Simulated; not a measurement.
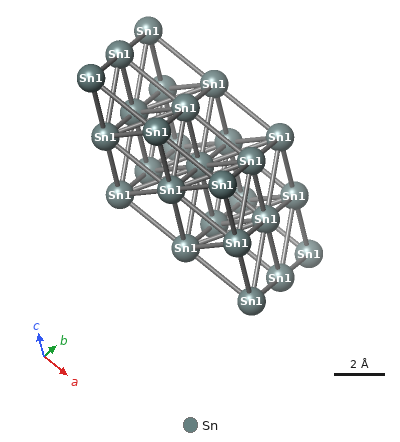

The structure as given in the input (ball-and-stick view of the cell of the calculation, repeated 2 × 2 × 2, seen slightly off an axis; atoms are numbered from 1 in the order of the input).

## Single-point calculation of Sn

System: Sn (Immm, 1 atom in the cell).
Method: DFT r2SCAN, scalar-relativistic, plane waves, PAW, no spin polarisation.

The structure derives from a Materials Project entry. It belongs to a series of runs on one base structure; here: strain +0.000 along x and y, +0.040 along z, atoms carried along. Figures and captions count atoms from 1; the log counts them from 0 in places.

**The input**
```yaml
crystal:
  lattice:
    - [-1.726539, 1.775547, 2.43187568]
    - [1.726539, -1.775547, 2.43187568]
    - [1.726539, 1.775547, -2.43187568]
  atoms:
    - { symbol: Sn, position: [0.0, 0.0, 0.0] }
basis:
  ecutwfc: 300.0
kpoints:
  mp_grid: { grid: [20, 20, 20] }
hamiltonian:
  xc: r2scan
scf:
  occupations: { method: gaussian, width: 0.15 }
output:
  forces: true
  stress: true
  eigenvalues: true
```

Run on 1 thread of Intel Xeon @ 2.90GHz (Ice Lake), 32 GiB of memory available, shared host.

Run as:
```bash
dft run input.yaml --threads 1 --pin off --max-ram 2560MiB --backend cpu --events-out ev --progress --plain --runs-dir out
```

**What the program printed**
```
Warning: basis.ecutwfc = 300 eV is below the records' recommended 500 eV, and the density's cutoff is lower with it unless basis.ecutrho_ratio is high enough to keep the records' density cutoff: compare with a run at a higher cutoff
Engine: dft, x86_64-unknown-linux-gnu
Pseudopotentials: kind: paw
Pseudopotential: Sn, paw, valence charge 14, recommended cutoff 500 eV (meta_gga), Sn.paw
Functional definition: r2SCAN
  parameter k0 = 0.174
  parameter k1 = 0.065
  parameter a1 = 4.9479
  exchange = r2scan_x(k0 = k0, k1 = k1, a1 = a1)
  correlation = r2scan_c
Crystal: 1 atoms, lattice volume = 29.820 Å³
Basis set: ecut = 300 eV, 335 PW (Γ), exchange–correlation on 80×80×80 points (64 copies of the dense FFT grid, shifted against one another)
Bands: 11, of which v1, the nominal top of the filled ones, is band 7 counted from 1 (6 counted from 0)
Symmetry: 8 space group operations
Space group: Immm (ITA 71), of the structure as read, at distance tolerance 3.1e-5 Å
k-points: 1166 of 8000
Non-local potential: Sn, projectors of the file, l = 0: 2, l = 1: 2, l = 2: 2, l = 3: 2
PAW form: soft (Blöchl's): semilocal exchange-correlation on the pseudo side does not see the compensation charge
PAW frozen core: Sn, regenerated for the run's functional (the file was generated under x = pbe(κ = 0.804, μ = 0.2195149727645171), c = pbe(β = 0.06672455060314922))
PAW one-centre angular grid: Sn, 590 points (default); XC on 249 of its mesh's 2787 points in the sphere
Initial density: superposition of atomic densities (neutral atoms: chi_scale 0, normalization atom), corrected by the library's trained network
Initial wavefunctions: pseudopotential atomic-orbital guess
Functional: x = r2scan, c = r2scan; τ floored in thin density (d = 2e-4 eV/Å³)
SCF iter   1: F=—  HF=-6038.323822 eV  |F-HF|=—  |Δ(HF+E_count)|=         —  Δρ=3.11e-3  dr2=1.71e-3  dr2_τ=2.77e-4  ethr=1.77e-3  ⟨swp⟩=4.9  Hψ=71221  notcnv=0
preconditioner: auto → none  [metal: Δε(μ)=0.008 eV  Ē_g=23.738 eV  σ=0.150 eV  W_gap=0.03  n_scr=8 (ndim 8)  ℏωp=25.4 eV  f_vac=0.000  D(μ)=0.54/eV (n_scr^D=0)  sad-step TF]
SCF iter   2: F=—  HF=-6038.328055 eV  |F-HF|=—  |Δ(HF+E_count)|=   4.23e-3  Δρ=1.93e-3  dr2=7.91e-4  dr2_τ=1.61e-5  ethr=1.22e-5  ⟨swp⟩=3.0  Hψ=30480  notcnv=0
SCF iter   3: F=—  HF=-6038.328815 eV  |F-HF|=—  |Δ(HF+E_count)|=   7.60e-4  Δρ=2.29e-4  dr2=2.11e-5  dr2_τ=1.76e-6  ethr=5.65e-6  ⟨swp⟩=2.0  Hψ=14961  notcnv=0
SCF iter   4: F=—  HF=-6038.328834 eV  |F-HF|=—  |Δ(HF+E_count)|=   1.93e-5  Δρ=1.31e-4  dr2=2.47e-6  dr2_τ=3.81e-8  ethr=1.51e-7  ⟨swp⟩=2.0  Hψ=20812  notcnv=0  defer=1
SCF iter   5: F=—  HF=-6038.328838 eV  |F-HF|=—  |Δ(HF+E_count)|=   3.36e-6  Δρ=3.17e-5  dr2=3.50e-7  dr2_τ=8.18e-9  ethr=1.76e-8  ⟨swp⟩=2.2  Hψ=16347  notcnv=0  defer=4
SCF iter   6: F=-6038.328838 eV  HF=-6038.328838 eV  |F-HF|=5.55e-8  |Δ(HF+E_count)|=   4.21e-7  Δρ=1.12e-5  dr2=4.84e-8  dr2_τ=6.56e-10  ethr=7.14e-10  ⟨swp⟩=5.9  Hψ=56260  notcnv=0
SCF 1 converged in 6 iterations: F = -6038.328838 eV  dr2 = 4.84e-8
  greatest PAW one-centre occupation: 0.992 electrons in one spin orbital (limit 2), on the Sn atom at site 0 (counted from 0), in its partial waves of l = 2
```

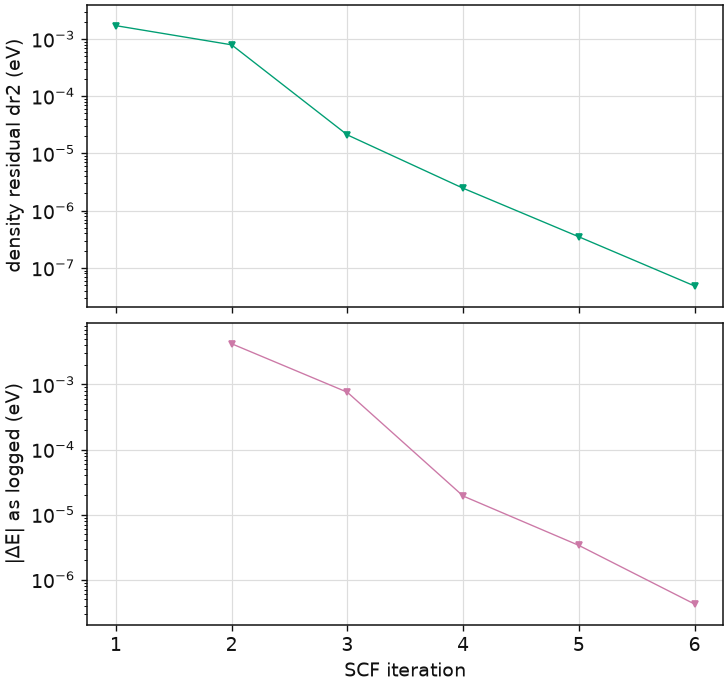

Convergence of the self-consistent field: density residual dr2 and size of the energy change against the SCF iteration. The residual falls at every step.

```
SCF converged after 6 iterations
Free energy (F): -6038.328838 eV
Harris-Foulkes:  -6038.328838 eV  (|F-HF|=5.55e-8)
Internal energy: -6038.322723 eV  (E = F + TS)
E sigma→0 (E₀):  -6038.325781 eV
Entropy (-TS):   -0.006115 eV (-6.115 meV/atom)
Fermi energy:    9.578477 eV
--- Per-component energies (eV) ---
  E_band       = -107.592107
  E_kinetic    = 184.907225
  E_local      = -888.127952  (includes V_loc(G=0)·N_el)
  E_nonlocal   = -33.581735
  E_hartree    = 543.586402
  E_xc         = -374.620322
  E_vxc        = -104.393606  (∫ρ·V_xc dr)
  E_paw        = -4156.969366  (= ΣΔE_a)
  E_vpaw       = -360.347219  (= ΣTr[D̂ρ^β])
  E_aug_tail   = 0.000000  (compensation charges beyond the density's cutoff)
  E_vtau       = 6.779738  (kinetic-family band-sum trace: ∫τ·v_τ [+ j·A + Jᵃ·Aᵃ] dr)
  E_ewald      = -1314.252295
  E_core_change = 0.735320  (= ΣΔE_core)
  E_smearing   = -0.006115  (= −TS)
  E_closure    = 0.000000  (closes the sum)
  Σ components = -6038.328838   (vs F -6038.328838, Δ=0.00e0)
--- Forces (eV/Å), atoms counted from 1 ---
  atom   1  Sn     0.00000000    -0.00000000     0.00000000
  max |Σ_I F_I| component: 1.60e-31 eV/Å
--- Stress (GPa, compression-positive) ---
       -3.128246      -0.000000      -0.000000
       -0.000000      -3.510338       0.000000
       -0.000000       0.000000      -3.441171
  P = ⅓ Tr σ = -3.3599 GPa (-33.599 kbar)
--- Band table (eV; the first three rows and the last of 1166) ---
  k-point 0: bands = ["-12.7940", "-12.7798", "-12.7793", "-12.7288", "-12.7178", "-1.5144", "16.6511", "16.8886", "17.2504", "20.7878", "20.9633"]
  k-point 1: bands = ["-12.7934", "-12.7791", "-12.7768", "-12.7295", "-12.7175", "-1.4480", "16.3687", "16.5543", "16.9290", "19.9459", "21.5770"]
  k-point 2: bands = ["-12.7949", "-12.7715", "-12.7677", "-12.7346", "-12.7148", "-1.2486", "15.6889", "15.8076", "16.1582", "19.0118", "22.0720"]
  k-point 1165: bands = ["-12.8508", "-12.8050", "-12.6669", "-12.6422", "-12.6410", "4.5946", "6.1057", "11.0924", "11.7763", "14.8697", "15.5163"]
```

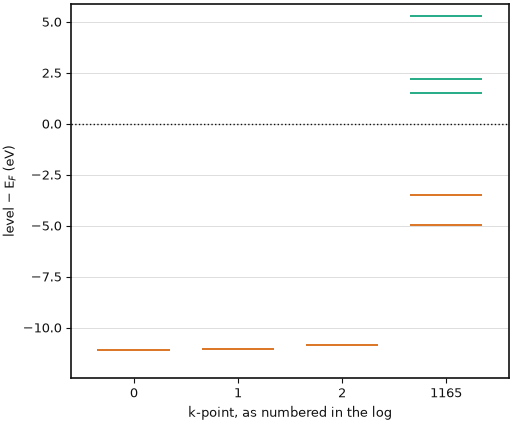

Kohn–Sham levels near the Fermi level (dotted) at the few k-points that the log prints; levels within 0.02 eV of each other stand side by side. The system is metallic on the full mesh.

**Key numbers**

| quantity | value |
| --- | --- |
| outcome | converged |
| space group (tolerance 0.01 Å) | Immm (71) |
| electrons treated | 14 |
| free energy | −6038.3288 eV |
| Fermi energy | 9.578 eV |
| gap on the k-point mesh | none (metallic) |
| pressure | −3.36 GPa |
| largest force (length of the vector) | under 0.001 eV/Å |
| wall time | 21 s |
| peak memory | 0.59 GiB |

**Remarks**

The program warns: the cutoff is below the recommended one.
